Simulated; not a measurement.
Two G0W0 runs on SiO2 (I2_12_12_1).

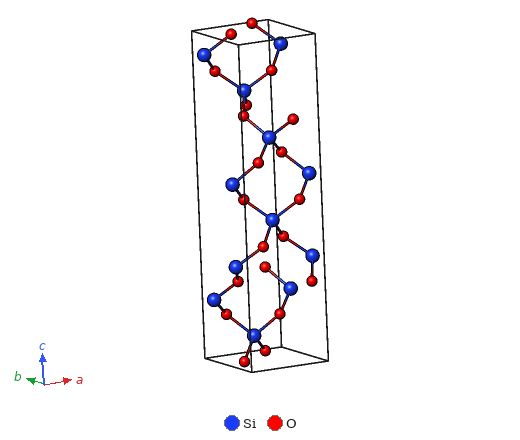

The structure (silicon blue, oxygen red). Some periodic images of atoms are drawn too.

Symmetry: I2_12_12_1, No. 24, orthorhombic system. The conventional cell has a = 4.115 Å, b = 4.420 Å, c = 15.572 Å, α = 90.00°, β = 90.00°, γ = 90.00°. Nearest to Si lie 4 O at 1.62 to 1.63 Å. Si has 4 O at 1.62 to 1.64 Å nearest. Nearest to O lie 2 Si at 1.62 to 1.63 Å. O has 2 Si at 1.62 Å nearest. O has 2 Si at 1.64 Å nearest. Farther neighbours and most contacts between anions are not listed.

```xyz
12
Lattice="-2.0577 2.2100 7.7862 2.0577 -2.2100 7.7862 2.0577 2.2100 -7.7862" Properties=species:S:1:pos:R:3 pbc="T T T"
Si    2.0577    1.1050    4.8397
Si    0.0000    1.1050   10.7327
Si    0.0000    3.3151    0.9774
Si    0.0000    1.1050    6.8088
O     0.9858    2.5274    2.0000
O     3.1296   -0.3174    2.0000
O     0.9858    1.8927    5.7862
O     1.0719    2.5274   -2.0000
O     1.3548    0.0000    3.8931
O     0.7029    0.0000   11.6793
O     1.0288    0.2783    7.7862
O    -1.0289    1.9318    7.7862
```

Geometry: measured cell, ions relaxed with LDA. The runs that relaxed it are not among those shown.

The first (start LDA, 4×4×4 mesh, 321 empty bands, screening to 300 eV, PAW set soft_1 files; 1 × NVIDIA H100 80GB HBM3 (shared by 6 runs) with 3 threads of AMD EPYC 7R13 (Zen 3), shared host) gave, on its mesh: starting gap 5.40 eV, G0W0 gap 8.46 eV, RPA ε∞ (mean) 2.51, 78 s.

Question: The second changes mesh from 4×4×4 to 2×2×2 and screening cutoff (eV) from 300 to 100. What does it give?

It gave: starting gap 5.40 eV, G0W0 gap 8.36 eV, RPA ε∞ (mean) 2.56, 8.2 s. The G0W0 gap moves by −0.11 eV, −0.002 eV from the start and −0.10 eV from the correction. Σc changes by +0.08 eV at the valence top and −0.15 eV at the conduction bottom, and Σx − Vxc between them by +0.13 eV.

Limits: not at the basis limit; coarse k mesh.

[Paths, hosts, dates, memory and timing lines, banners, echoed tables and standing remarks are left out of the program output.]

[Logs are printed without paths, hosts, clocks, repeated set-up lines and the standing remarks that a program may print on its own settings, such as how far it seeks lower states.]

[Runs of the session that timed out or met a known fault of the program may be left out.]

[Cells called generated may have been cut or substituted from an entry of the Crystallography Open Database or the Materials Project.]

[Hosts, paths, dates, database ids (printed as entryN), source tags and the programs' standing remarks are cut or masked in the printed files.]
